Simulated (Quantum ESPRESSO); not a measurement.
# How the atoms sit in CdCu₂SnS₄

CdCu₂SnS₄, tetragonal, space group I4̄2m (No. 121), with a = 5.459 Å and c = 10.712 Å. Cell and atoms were relaxed with LDA in Quantum ESPRESSO.

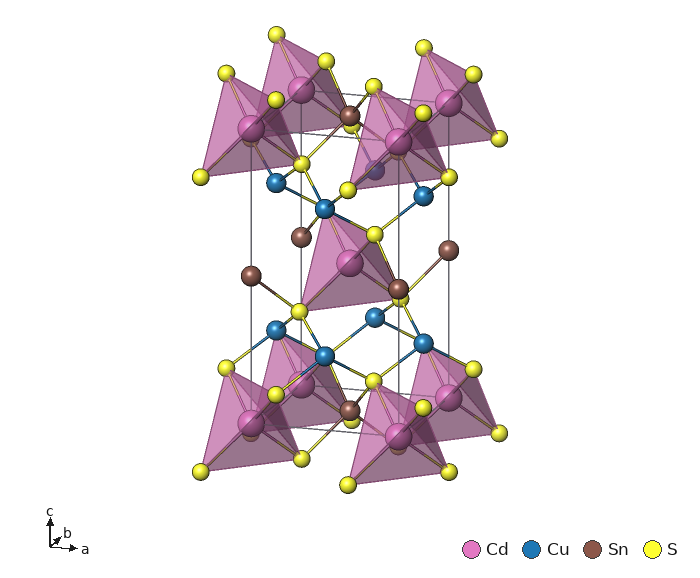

The Cd atoms sit inside the shaded polyhedra. The frame is the conventional cell. Atoms beyond the cell are drawn where they complete the neighbours of those inside.

Around each Cd lie four S, at the corners of a tetrahedron, 2.49 Å away. Each Cu has four S neighbours, 2.25 Å away, at the corners of a distorted tetrahedron. Each Sn has four S neighbours, 2.43 Å away, at the corners of a distorted tetrahedron. No two CdS₄ tetrahedra have an atom in common. The CuS₄ tetrahedra share corners with one another. Each S is bound to one Cd, two Cu and one Sn. The bonds link all atoms into one three-dimensional net.

With 2 formula units in a cell of 319.2 Å³ the density is 5.06 g/cm³. Whether CdCu₂SnS₄ takes this structure at room conditions isn't tested here.

Run time: 14 min on 4 MPI ranks of Arm Neoverse V2, shared host (Quantum ESPRESSO's pw.x, cell relaxation, LDA, CdCu2SnS4, 8 atoms, k-mesh 6×6×6, cutoff 612.3 eV).

[This study's Quantum ESPRESSO runs used version 7.5.]
